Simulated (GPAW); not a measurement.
# Se K edge and coordination

What changes at the Se K edge between sites of different coordination?

Each spectrum comes from a core-hole supercell calculation (GPAW, LDA, excited-electron core hole (neutral cell), supercells with 6.0 to 7.0 Å between holes, Gaussian full width 2.33 eV up to 4 eV, rising linearly to 3.5 eV at 25 eV). Logs are left out.

**1. The absorbers**

| crystal | absorber's surroundings | first and strongest maxima up to 30 eV above its own zero, eV (height) |
| --- | --- | --- |
| TiSe2 (P-3m1) | 3 Ti at 2.55 Å (pyramidal, site symmetry 3m) | 2.4 eV (1.26) and 9.6 eV (1.52) |
| TiSe (Pnma) | 1 Ti at 2.52 Å, 2 Ti at 2.56 Å, 2 Ti at 2.70 Å and 1 Ti at 2.78 Å (distorted trigonal prismatic, site symmetry m) | 2.4 eV (1.44), 9.2 eV (1.44), 21.6 eV (1.00) and 27.6 eV (1.11) |

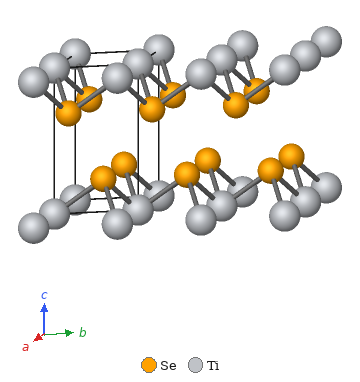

TiSe2 (P-3m1) (selenium orange, titanium light grey). Bonds to atoms that aren't drawn are left out. 2×3×1 cells are drawn. Some periodic images of atoms are drawn too.

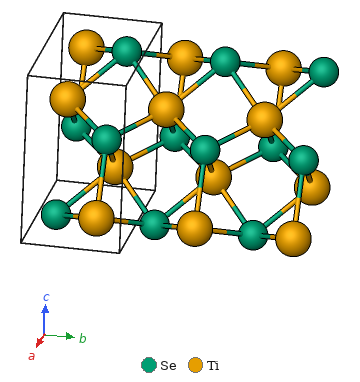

TiSe (Pnma) (selenium teal, titanium orange). 1×3×1 cells are drawn.

**2. The spectra**

Energy from each crystal's own zero; each curve has a mean of 1 over its first 20 eV:

```
E (eV)  TiSe2  TiSe
  -2.0   0.02  0.01
  -0.5   0.30  0.19
   1.0   0.95  0.90
   2.5   1.25  1.43
   4.0   0.58  0.95
   5.5   0.43  1.01
   7.0   0.98  1.22
   8.5   1.42  1.39
  10.0   1.51  1.37
  11.5   1.33  1.00
  13.0   1.08  0.77
  14.5   0.97  0.74
  16.0   0.88  0.80
  17.5   0.82  0.76
  19.0   0.86  0.76
  20.5   0.94  0.92
  22.0   0.94  0.99
  23.5   0.94  0.88
  25.0   0.96  0.88
  26.5   1.00  1.04
  28.0   1.03  1.10
  29.5   1.05  1.01
  31.0   1.11  0.95
```

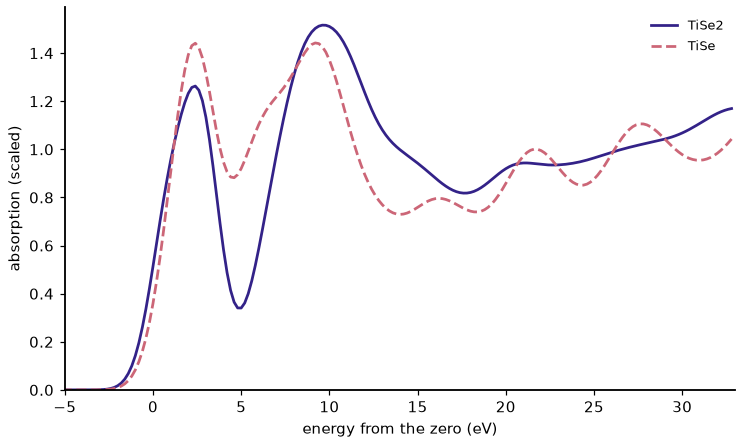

The Se K edges.

**3. Reading**

After the best relative shift (up to 4 eV allowed) the shapes differ by 21 % r.m.s. (of the curve's own r.m.s. level). Between 0 and 30 eV on the axis shown, they part most near 5.2 eV, where TiSe (Pnma) is higher by 0.6. A K edge sees empty p states; the first features are Se p mixed into the empty d states of the Ti neighbours, and the broad ones above probably into the cations' higher empty bands.

The script folds with a Gaussian, whereas the core hole's own line is a Lorentzian, so the onset is too steep and the first peak too high. Lifetime broadening is put in by hand, and intensities beyond about 20 eV depend on it. Meshes are coarse enough for small ripples in TiSe (Pnma). Some cells keep the holes under 6.5 Å apart, so shapes are probably not fully converged. The structures are entries of the Crystallography Open Database, used as given.

Measured cost of this study's runs, whether or not they are used above (GPAW, LDA, cutoff 430 eV), on shared hosts:

| run | formula | atoms | k-mesh | spectrum's k-mesh | empty bands | core hole | hardware | runs | wall time |
| --- | --- | --- | --- | --- | --- | --- | --- | --- | --- |
| SCF | TiSe | 8 | 4×7×4 | – | – | – | 4 MPI ranks of Arm Neoverse V2 | 1 | 44 s |
| SCF | TiSe | 16 | 3×3×3 | – | – | – | 4 MPI ranks of Arm Neoverse V2 | 2 | 97 to 99 s each |
| core-level spectrum | TiSe | 16 | 3×3×3 | 3×3×3 | 210 | XCH | 4 MPI ranks of Arm Neoverse V2 | 1 | 5.3 min |
| SCF | TiSe2 | 3 | 8×8×4 | – | – | – | 4 MPI ranks of AMD EPYC 9R14 (Zen 4) | 1 | 6.9 s |
| SCF | TiSe2 | 9 | 4×5×5 | – | – | – | 4 MPI ranks of AMD EPYC 9R14 (Zen 4) | 1 | 41 s |
| core-level spectrum | TiSe2 | 9 | 4×5×5 | 5×5×5 | 134 | XCH | 4 MPI ranks of AMD EPYC 9R14 (Zen 4) | 1 | 2.2 min |

[Logs are printed without paths, hosts, clocks, repeated set-up lines and the standing remarks that a program may print on its own settings, such as how far it seeks lower states.]

[Hosts, paths, dates, database ids (printed as entryN), source tags and the programs' standing remarks are cut or masked in the printed files.]
